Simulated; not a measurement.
## Resistance of the fcc Cu(111) / fcc Pd(111) interface

How much resistance does one fcc Cu(111) / fcc Pd(111) interface add to a current across the layers? Experiment: current-perpendicular-to-plane resistances of sputtered multilayers at 4.2 K give 2AR = 0.9 ± 0.1 fΩ m² (J. Bass, CPP magnetoresistance of magnetic multilayers: a critical review, arXiv:1511.07387 (2015), Table 10). Those interfaces are textured, rough and intermixed over some layers.

Main program and level: unnamed code; plane-wave DFT, PBE, PAW files; ballistic transport by layer matching (Landauer), zero bias, in the first sound run; inputs show where later runs differ.

## Step 1: Starting point

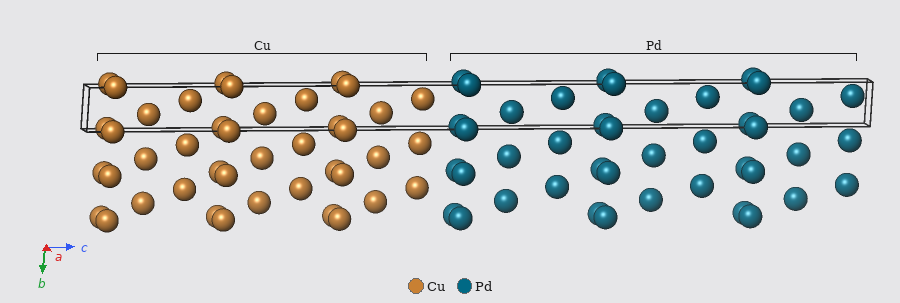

The cell as given, from the side, with the c axis across the page (copper orange, palladium blue). 1×3×1 cells are drawn. Some periodic images of atoms are drawn too.

The cell holds 18 atoms: 9 Cu and 9 Pd. Its edges and angles: a = 2.653 Å, b = 2.653 Å, c = 39.153 Å, α = 90.0°, β = 90.0°, γ = 120.0°. It derives from Cu and Pd. Regions: Cu, 9 atoms (9 Cu); Pd, 9 atoms (9 Pd). The structure's axis is c.

## Step 2: Transmission: PBE

Both metals share one in-plane lattice, the mean of the two, each at its own atomic volume. The two leads are named in the middle of each metal, so that only one of the cell's two interfaces is crossed. The mesh across the current, 54×54, is finer than the density's, because channels open and close sharply across the zone. Energies from -0.27 to 0.27 eV in steps of 0.036 eV cover the slope of the Fermi function at 300 K, so the program can form a conductance.

File input.yaml:

```yaml
crystal:
  lattice:
    - [2.6533333436, 0.0, 0.0]
    - [-1.3266666718, 2.2978540803, 0.0]
    - [0.0, 0.0, 39.1527780353]
  atoms:
    - { symbol: Cu, position: [0.0, 0.0, 0.0255409718] }
    - { symbol: Cu, position: [0.3333333333, 0.6666666667, 0.0750145878] }
    - { symbol: Cu, position: [0.6666666667, 0.3333333333, 0.1244882038] }
    - { symbol: Cu, position: [0.0, 0.0, 0.1739618197] }
    - { symbol: Cu, position: [0.3333333333, 0.6666666667, 0.2234354357] }
    - { symbol: Cu, position: [0.6666666667, 0.3333333333, 0.2729090517] }
    - { symbol: Cu, position: [0.0, 0.0, 0.3223826677] }
    - { symbol: Cu, position: [0.3333333333, 0.6666666667, 0.3718562837] }
    - { symbol: Cu, position: [0.6666666667, 0.3333333333, 0.4213298996] }
    - { symbol: Pd, position: [0.0, 0.0, 0.4768854552] }
    - { symbol: Pd, position: [0.3333333333, 0.6666666667, 0.5385229503] }
    - { symbol: Pd, position: [0.6666666667, 0.3333333333, 0.6001604455] }
    - { symbol: Pd, position: [0.0, 0.0, 0.6617979406] }
    - { symbol: Pd, position: [0.3333333333, 0.6666666667, 0.7234354357] }
    - { symbol: Pd, position: [0.6666666667, 0.3333333333, 0.7850729309] }
    - { symbol: Pd, position: [0.0, 0.0, 0.846710426] }
    - { symbol: Pd, position: [0.3333333333, 0.6666666667, 0.9083479211] }
    - { symbol: Pd, position: [0.6666666667, 0.3333333333, 0.9699854163] }
kpoints:
  mp_grid: { grid: [16, 16, 1] }
hamiltonian:
  xc: pbe
scf:
  occupations: { method: fermi_dirac, width: 0.1 }
output:
  transmission:
    leads: [[3, 4], [12, 13]]
    kmesh: [54, 54]
    e_range: [-0.27, 0.27]
    de: 0.036
  write_potential: true
  write_density: true
  volumetric_format: npy
  elf: true
```

Started as:

```
> dft run input.yaml --threads 8 --pin off --max-ram 15360MiB --backend cpu --events-out ev --progress --plain --runs-dir out
```

Numbers of over 12 decimals in the logs are rounded to 6 here.

Output:

```text
Engine: dft, aarch64-unknown-linux-gnu
Pseudopotentials: kind: paw
Pseudopotential: Cu, paw, valence charge 19, recommended cutoff 420 eV (normal), Cu.paw
Pseudopotential: Pd, paw, valence charge 18, recommended cutoff 420 eV (normal), Pd.paw
Functional definition: PBE
  parameter kappa = 0.804
  parameter beta = 0.066725
  exchange = pbe_x(kappa = kappa, mu = beta*pi^2/3)
  correlation = pbe_c(beta = beta)
Crystal: 18 atoms, lattice volume = 238.713 Å³
Basis set: ecut = 420 eV, 4769 PW (Γ)
Bands: 200, of which v1, the nominal top of the filled ones, is band 167 counted from 1 (166 counted from 0)
Symmetry: 12 space group operations
Space group: P-3m1 (ITA 164), of the structure as read, at distance tolerance 6.2e-5 Å
k-points: 30 of 256
Non-local potential: Cu, projectors of the file, l = 0: 3, l = 1: 2, l = 2: 3, l = 3: 1
Non-local potential: Pd, projectors of the file, l = 0: 2, l = 1: 2, l = 2: 2, l = 3: 1
PAW form: soft (Blöchl's): semilocal exchange-correlation on the pseudo side does not see the compensation charge
PAW one-centre angular grid: Cu, 590 points (default); XC on 64 Gauss nodes
PAW one-centre angular grid: Pd, 590 points (default); XC on 64 Gauss nodes
Initial density: superposition of atomic densities (neutral atoms: chi_scale 0, normalization atom), corrected by the library's trained network
Initial wavefunctions: pseudopotential atomic-orbital guess
Functional: x = pbe(κ = 0.804, μ = 0.219515), c = pbe(β = 0.066725)
SCF iter   1: F=—  HF=-122382.070832 eV  |F-HF|=—  |Δ(HF+E_count)|=         —  Δρ=2.12e-2  dr2=9.68e1  ethr=1.77e-3  ⟨swp⟩=5.4  Hψ=20873  notcnv=0  defer=296
preconditioner: auto → Kerker (q_TF=auto, 2.884 Å⁻¹)  [metal: Δε(μ)=0.011 eV  Ē_g=9.677 eV  σ=0.100 eV  W_gap=0.03  n_scr=100 (ndim 8)  ℏωp=33.0 eV  f_vac=0.000  D(μ)=17.59/eV (n_scr^D=230)]
SCF iter   2: F=—  HF=-122381.914302 eV  |F-HF|=—  |Δ(HF+E_count)|=   1.57e-1  Δρ=8.59e-3  dr2=3.84e1  ethr=1.77e-3  ⟨swp⟩=1.4  Hψ=6955  notcnv=0  defer=308
SCF iter   3: F=—  HF=-122381.808373 eV  |F-HF|=—  |Δ(HF+E_count)|=   1.06e-1  Δρ=8.33e-3  dr2=9.44e0  ethr=1.77e-3  ⟨swp⟩=2.0  Hψ=5730  notcnv=0  defer=308
SCF iter   4: F=—  HF=-122381.763850 eV  |F-HF|=—  |Δ(HF+E_count)|=   4.45e-2  Δρ=2.13e-3  dr2=6.45e-1  ethr=1.77e-3  ⟨swp⟩=1.1  Hψ=6507  notcnv=0  defer=296
SCF iter   5: F=—  HF=-122381.759159 eV  |F-HF|=—  |Δ(HF+E_count)|=   4.69e-3  Δρ=7.62e-4  dr2=9.44e-3  ethr=1.94e-4  ⟨swp⟩=1.0  Hψ=5849  notcnv=0  defer=321
SCF iter   6: F=—  HF=-122381.758258 eV  |F-HF|=—  |Δ(HF+E_count)|=   9.01e-4  Δρ=1.91e-4  dr2=4.79e-4  ethr=2.83e-6  ⟨swp⟩=2.0  Hψ=7769  notcnv=0  defer=321
SCF iter   7: F=—  HF=-122381.758300 eV  |F-HF|=—  |Δ(HF+E_count)|=   4.24e-5  Δρ=1.11e-4  dr2=3.49e-4  ethr=1.44e-7  ⟨swp⟩=2.0  Hψ=7068  notcnv=0  defer=321
SCF iter   8: F=—  HF=-122381.758318 eV  |F-HF|=—  |Δ(HF+E_count)|=   1.75e-5  Δρ=9.92e-5  dr2=4.19e-5  ethr=1.05e-7  ⟨swp⟩=1.0  Hψ=5445  notcnv=0  defer=321
SCF iter   9: F=—  HF=-122381.758455 eV  |F-HF|=—  |Δ(HF+E_count)|=   1.38e-4  Δρ=3.07e-5  dr2=9.87e-6  ethr=1.26e-8  ⟨swp⟩=2.0  Hψ=8234  notcnv=0  defer=322
SCF iter  10: F=—  HF=-122381.758455 eV  |F-HF|=—  |Δ(HF+E_count)|=   2.50e-7  Δρ=1.45e-5  dr2=7.99e-6  ethr=2.96e-9  ⟨swp⟩=1.6  Hψ=5941  notcnv=0  defer=322
SCF iter  11: F=—  HF=-122381.758455 eV  |F-HF|=—  |Δ(HF+E_count)|=   1.80e-7  Δρ=3.28e-6  dr2=6.09e-7  ethr=2.40e-9  ⟨swp⟩=1.0  Hψ=5445  notcnv=0  defer=322
SCF iter  12: F=—  HF=-122381.758455 eV  |F-HF|=—  |Δ(HF+E_count)|=   6.32e-9  Δρ=4.10e-6  dr2=2.64e-7  ethr=3.00e-11  ⟨swp⟩=8.5  Hψ=20668  notcnv=0
SCF iter  13: F=-122381.758455 eV  HF=-122381.758455 eV  |F-HF|=9.18e-8  |Δ(HF+E_count)|=   8.73e-9  Δρ=1.36e-6  dr2=9.33e-8  ethr=3.00e-11  ⟨swp⟩=1.5  Hψ=11702  notcnv=0
SCF 1 converged in 13 iterations: F = -122381.758455 eV  dr2 = 9.33e-8
  greatest PAW one-centre occupation: 1.000 electrons in one spin orbital (limit 2), on the Cu atom at site 8 (counted from 0), in its partial waves of l = 0
transmission: 898 of 8943 steps passed
transmission: 1789 of 8943 steps passed
[...]
transmission: 8943 of 8943 steps passed
SCF converged after 13 iterations
Free energy (F): -122381.758455 eV
Harris-Foulkes:  -122381.758455 eV  (|F-HF|=9.18e-8)
Internal energy: -122381.244809 eV  (E = F + TS)
E sigma→0 (E₀):  -122381.501632 eV
Entropy (-TS):   -0.513645 eV (-28.536 meV/atom)
Fermi energy:    18.527227 eV
--- Per-component energies (eV) ---
  E_band       = -4379.562784
  E_kinetic    = 7332.288921
  E_local      = -102079.747338  (includes V_loc(G=0)·N_el)
  E_nonlocal   = 5465.082302
  E_hartree    = 47444.392515
  E_xc         = -2327.816282
  E_vxc        = -2949.901987  (∫ρ·V_xc dr)
  E_paw        = -48720.568740  (= ΣΔE_a)
  E_vpaw       = -7035.976972  (= ΣTr[D̂ρ^β])
  E_aug_tail   = 0.004471  (compensation charges beyond the density's cutoff)
  E_ewald      = -29494.880658
  E_smearing   = -0.513645  (= −TS)
  E_closure    = -0.000000  (closes the sum)
  Σ components = -122381.758455   (vs F -122381.758455, Δ=0.00e0)
--- Band table (eV; the first three rows and the last of 30) ---
  k-point 0: bands = [... 163 lower, 17.5135, 17.5135, 17.6063, 17.6063, 17.7412, 17.7412, 17.9092, 17.9092, ... 29 higher]
  k-point 1: bands = [... 163 lower, 17.4087, 17.4437, 17.4899, 17.5960, 17.6382, 17.6775, 17.7367, 17.9076, ... 29 higher]
  k-point 2: bands = [... 163 lower, 17.3244, 17.4145, 17.4684, 17.5528, 17.7127, 17.8418, 17.8953, 17.9360, ... 29 higher]
  k-point 29: bands = [... 163 lower, 20.3168, 20.7266, 21.2102, 21.5136, 21.6262, 21.8080, 21.9697, 22.3833, ... 29 higher]
--- Transmission ---
  basis      : 55 plane waves across, 33 finite elements along
  points     : 271, standing for a mesh of 54 x 54
  filling    : by the input's occupations and mesh, since the crystals that have channels conduct as metals do. If one of these is a semiconductor, that mesh has misplaced its level
  energies   : 16 from -0.270000 to 0.270000 eV about the Fermi level, 0.036000 eV apart; the leads are filled to 0.000000 eV, and channels, transmission and decay are at 0.018000 eV
  crystal 0  : Cu1, at the sites [3, 4], period 1.9370 Å, over 17.43 Å; its Hamiltonian steps by up to 0.9 meV
    offset         : up to 0.0000 Å between an atom of the period and one for which it stands
    filled         : 23.9 meV over the level at which it is neutral
    channels       : 8.799726e-1 a spin
    conductance    : 1.1180e15 S/m² at 300 K; may be off by some 0.0 % by where its bands' edges are placed, 1.0 % from the k-mesh, 0.2 % from the distance to neutral
    slowest decay  : 0.1161 /Å at (0.3889, 0.1667)
  crystal 1  : Pd1, at the sites [12, 13], period 2.4133 Å, over 21.72 Å; its Hamiltonian steps by up to 0.2 meV
    offset         : up to 0.0000 Å between an atom of the period and one for which it stands
    filled         : 29.3 meV over the level at which it is neutral
    channels       : 9.211248e-1 a spin
    conductance    : 1.1618e15 S/m² at 300 K; may be off by some 0.0 % by where its bands' edges are placed, 1.8 % from the k-mesh, 2.5 % from the distance to neutral
    slowest decay  : 0.0423 /Å at (0.4259, 0.0000)
  junction   : crystal 0 to crystal 1, 9.02 to 26.42 Å
    transmission   : 5.095023e-1 a spin
    conductance    : 6.5264e14 S/m² at 300 K (6.4801e14 on every other point, 6.5599e14 on every other energy)
    error estimate : 0.5 % from the energy spacing and 0.6 % from band edges of the leads and from resonances (wavevectors taken as independent; lower de), 1.6 % from the k-mesh, 2.5 % from the steps of its leads' Hamiltonians or their offsets (lay more layers), 1.9 % from the distance to neutral
    resistance     : 6.5462e-4 Ω µm² beyond half of each lead's own
```

Elapsed: 3.8 min, on 8 threads of Arm Neoverse N1, shared host; peak memory 2.4 GiB.

This step gave:

| Property | Result |
| --- | --- |
| free energy | -122381.7585 eV |
| energy at zero smearing | -122381.5016 eV |
| Fermi energy | 18.53 eV |
| cell area | 6.097 Å² |
| step of the lead's potential | 0.9 meV |
| ballistic conductance of the lead | 1.12e15 S/m² |
| estimated errors of the lead's conductance | 0, 1, 0.2 % (band edges, k-mesh, distance from neutral) |
| lead conductance per cell | 0.8798 G₀ |
| step of the upper lead's potential | 0.2 meV |
| ballistic conductance of the upper lead | 1.16e15 S/m² |
| conductance of the junction | 6.53e14 S/m² |
| junction conductance per cell | 0.5136 G₀ |
| estimated errors of the junction's conductance | 0.5, 0.6, 1.6, 2.5, 1.9 % (energy step, band edges, k-mesh, leads' steps, distance from neutral) |
| area resistance that the stack adds (contact term taken off, spin by spin) | 0.6546 fΩ m² |

Per spin. The transmission, zone mean by energy, zero at the Fermi level:

```
energy (eV)  transmission, zone mean
     -0.270                    0.643
     -0.234                    0.634
     -0.198                    0.615
     -0.162                    0.597
     -0.126                    0.577
     -0.090                    0.544
     -0.054                    0.526
     -0.018                    0.517
      0.018                    0.510
      0.054                    0.498
      0.090                    0.487
      0.126                    0.473
      0.162                    0.460
      0.198                    0.451
      0.234                    0.440
      0.270                    0.433
```

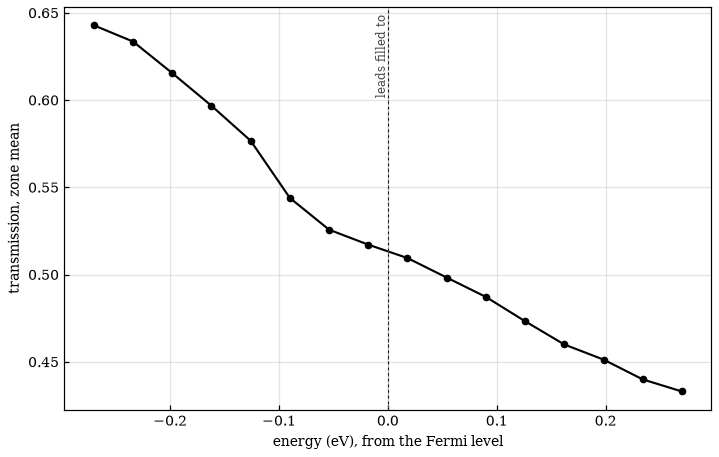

Transmission, zone mean, plotted against energy.

Per spin. Open channels, zone mean against energy, zero at the Fermi level:

```
energy (eV)   lead  upper lead
     -0.270  0.843        1.47
     -0.234  0.847        1.37
     -0.198  0.872        1.27
     -0.162  0.876        1.16
     -0.126  0.876        1.04
     -0.090  0.876       0.977
     -0.054  0.876       0.952
     -0.018  0.880       0.911
      0.018  0.880       0.921
      0.054  0.880       0.857
      0.090  0.896       0.841
      0.126  0.906       0.793
      0.162  0.904       0.746
      0.198  0.904       0.674
      0.234  0.902       0.611
      0.270  0.902       0.514
```

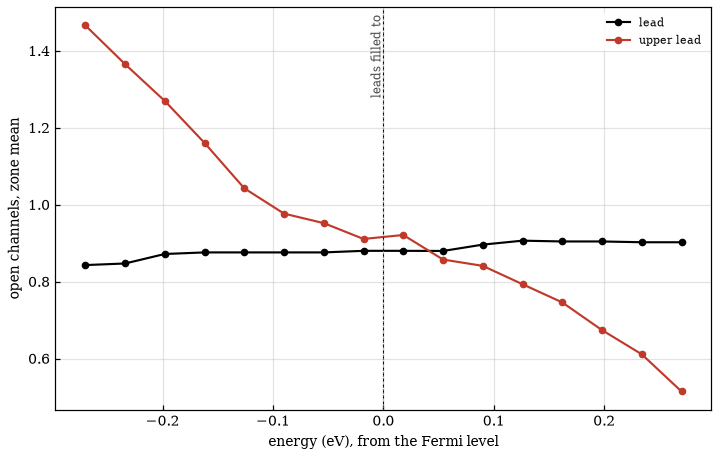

Open channels, zone mean against energy.

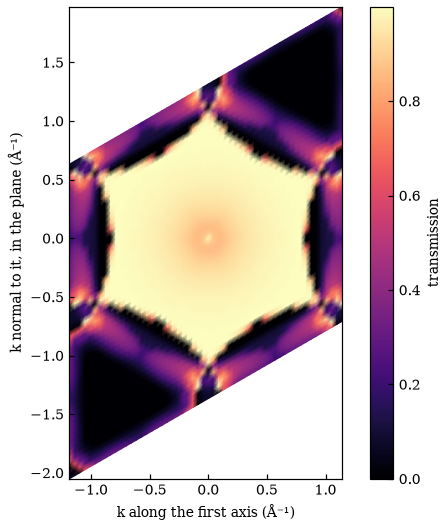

Transmission over k1 and k2. At -0.0180 eV from the Fermi level (the log's summary may quote the solved energy on the other side of it).

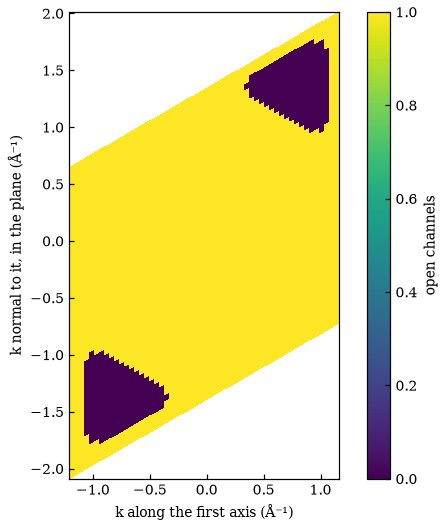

Open channels over k1 and k2. At -0.0180 eV from the Fermi level (the log's summary may quote the solved energy on the other side of it).

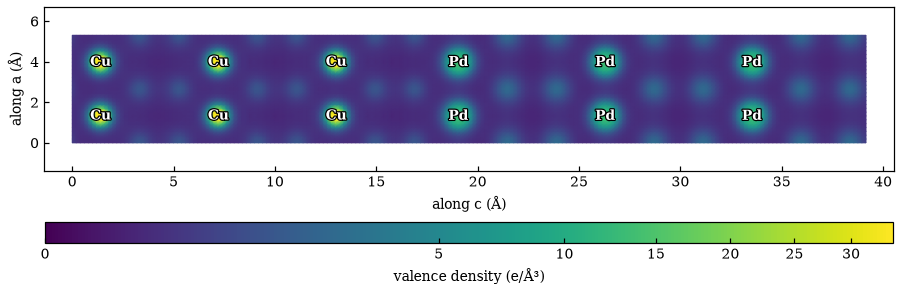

Valence density in the ca plane at fractional y = 0.000, with atoms of Cu and Pd within 0.2 Å of it. It is the smooth field of the valence electrons, not physical close to the nuclei. The map starts off the cell's origin, so that atoms lie inside it. The colour scale is stretched toward low values.

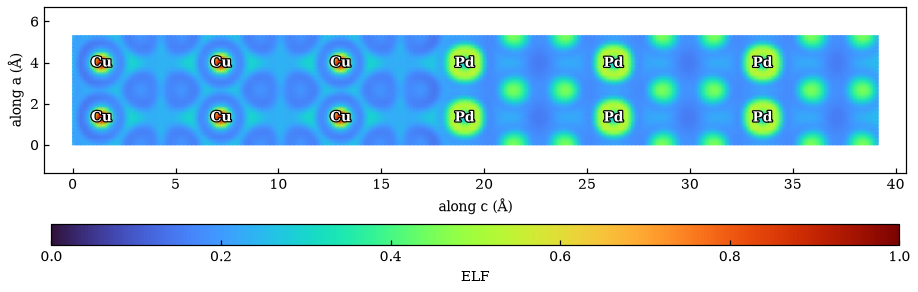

ELF in the ca plane at fractional y = 0.000, with atoms of Cu and Pd within 0.2 Å of it. It is the smooth field of the valence electrons, not physical close to the nuclei. The map starts off the cell's origin, so that atoms lie inside it.

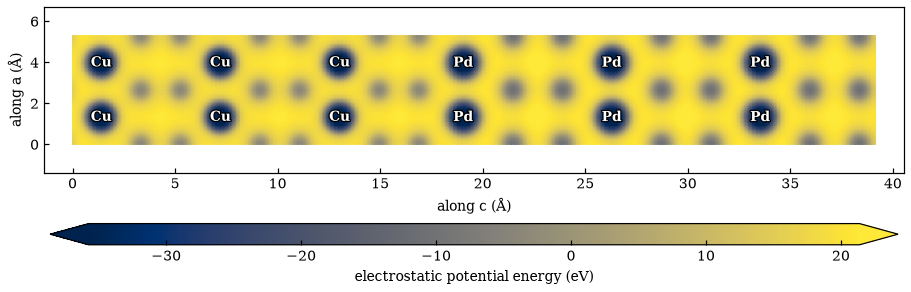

Electrostatic potential energy in the ca plane at fractional y = 0.000, with atoms of Cu and Pd within 0.2 Å of it. With pseudopotentials it is smooth inside the atoms' cores, unlike the true potential. The map starts off the cell's origin, so that atoms lie inside it.

The larger of the two leads' potential steps is 0.9 meV from period to period, small in itself. The program estimates the junction's conductance to 1.6 % from the k-mesh, 1.9 % from the leads' distance from neutral and 2.5 % from their steps.

## Step 3: Resistance: PBE

This step: plane-wave DFT, PBE, PAW files; ballistic transport by layer matching (Landauer), zero bias; specific resistance of one interface, 1/T less the mean of the leads' 1/N.

Numbers from this step:

```yaml
area_resistance: 0.6550 fΩ m²
t_over_the_leads_mean_channel_count: 0.5731
twice_the_interface_resistance_2ar_or_2ar_star_for_magnets: 1.310 fΩ m²
```

Twice the interface resistance is 1.31 fΩ m² here, against 0.9 measured.

By hand, with T and the leads' channels N averaged over the energies near the Fermi level: RA = A (h/2e²)(1/T − ½[1/N₁ + 1/N₂]) = 6.097×10⁻²⁰ m² × 12 906 Ω × (1/0.5127 − ½[1/0.8789 + 1/0.9103]) = 0.655 fΩ m².

## Step 4: Transmission: PBE, coarse mesh, least span asked of the mesh across the current 40 Å

The same cell on a mesh a third as fine shows what a quick run would give. To save time only the energies from -0.06 to 0.06 eV are solved. The mesh is 18×18 and the cutoff, the files' own for this level, 420 eV.

This step: plane-wave DFT, PBE, PAW files; ballistic transport by layer matching (Landauer), zero bias.

input.yaml: that of step 2 with these lines changed.

```diff
@@ -33,5 +33,5 @@
     leads: [[3, 4], [12, 13]]
-    kmesh: [54, 54]
-    e_range: [-0.27, 0.27]
-    de: 0.036
+    kmesh: [18, 18]
+    e_range: [-0.06, 0.06]
+    de: 0.04
   write_potential: true
@@ -39,2 +39 @@
   volumetric_format: npy
-  elf: true
```

Output:

```text
[...]
Crystal: 18 atoms, lattice volume = 238.713 Å³
Basis set: ecut = 420 eV, 4769 PW (Γ)
Bands: 200, of which v1, the nominal top of the filled ones, is band 167 counted from 1 (166 counted from 0)
Symmetry: 12 space group operations
[...]
k-points: 30 of 256
[...]
SCF iter   1: F=—  HF=-122382.070832 eV  |F-HF|=—  |Δ(HF+E_count)|=         —  Δρ=2.12e-2  dr2=9.68e1  ethr=1.77e-3  ⟨swp⟩=5.4  Hψ=20873  notcnv=0  defer=296
[...]
SCF iter  13: F=-122381.758455 eV  HF=-122381.758455 eV  |F-HF|=9.18e-8  |Δ(HF+E_count)|=   8.73e-9  Δρ=1.36e-6  dr2=9.33e-8  ethr=3.00e-11  ⟨swp⟩=1.5  Hψ=11702  notcnv=0
SCF 1 converged in 13 iterations: F = -122381.758455 eV  dr2 = 9.33e-8
[...]
transmission: 132 of 1221 steps passed
transmission: 255 of 1221 steps passed
[...]
transmission: 1221 of 1221 steps passed
SCF converged after 13 iterations
Free energy (F): -122381.758455 eV
[...]
Internal energy: -122381.244809 eV  (E = F + TS)
E sigma→0 (E₀):  -122381.501632 eV
Entropy (-TS):   -0.513645 eV (-28.536 meV/atom)
Fermi energy:    18.527227 eV
[...]
--- Band table (eV; the first three rows and the last of 30) ---
  k-point 0: bands = [... 163 lower, 17.5135, 17.5135, 17.6063, 17.6063, 17.7412, 17.7412, 17.9092, 17.9092, ... 29 higher]
  k-point 1: bands = [... 163 lower, 17.4087, 17.4437, 17.4899, 17.5960, 17.6382, 17.6775, 17.7367, 17.9076, ... 29 higher]
  k-point 2: bands = [... 163 lower, 17.3244, 17.4145, 17.4684, 17.5528, 17.7127, 17.8418, 17.8953, 17.9360, ... 29 higher]
  k-point 29: bands = [... 163 lower, 20.3168, 20.7266, 21.2102, 21.5136, 21.6262, 21.8080, 21.9697, 22.3833, ... 29 higher]
--- Transmission ---
  basis      : 55 plane waves across, 33 finite elements along
  points     : 37, standing for a mesh of 18 x 18
[...]
channels       : 8.456790e-1 a spin
    conductance    : none, the energies end too early or step too widely for 300 K: set another output.transmission.e_range or a lower de, or, where they end at an eighth of basis.ecutwfc, a higher one
    slowest decay  : 0.1605 /Å at (0.3889, 0.1667)
[...]
channels       : 8.827160e-1 a spin
[...]
slowest decay  : 0.0736 /Å at (0.2222, 0.1667)
  junction   : crystal 0 to crystal 1, 9.02 to 26.42 Å
    transmission   : 5.251007e-1 a spin
[...]
```

Elapsed: 39 s, on 8 threads; peak memory 2.4 GiB; 4.9 min of CPU time.

The run finished; it serves as a test, and its numbers are not taken as the result.

## Step 5: Resistance: PBE, coarse mesh

This step: plane-wave DFT, PBE, PAW files; ballistic transport by layer matching (Landauer), zero bias; specific resistance of one interface, 1/T less the mean of the leads' 1/N.

Numbers from this step:

* area resistance: 0.6280 fΩ m²
* T over the leads' mean channel count: 0.5871
* twice the interface resistance (2AR, or 2AR* for magnets): 1.256 fΩ m²

Twice the interface resistance is 1.26 fΩ m² here, against 1.31 in the first run; 58.7 % of the two leads' mean channel count pass, 57.3 % before.

(Continued in part 2 of 3.)

[Logs are printed without paths, hosts, clocks, repeated set-up lines and the standing remarks that a program may print on its own settings, such as how far it seeks lower states.]

[Hosts, paths, dates, database ids (printed as entryN), source tags and the programs' standing remarks are cut or masked in the printed files.]
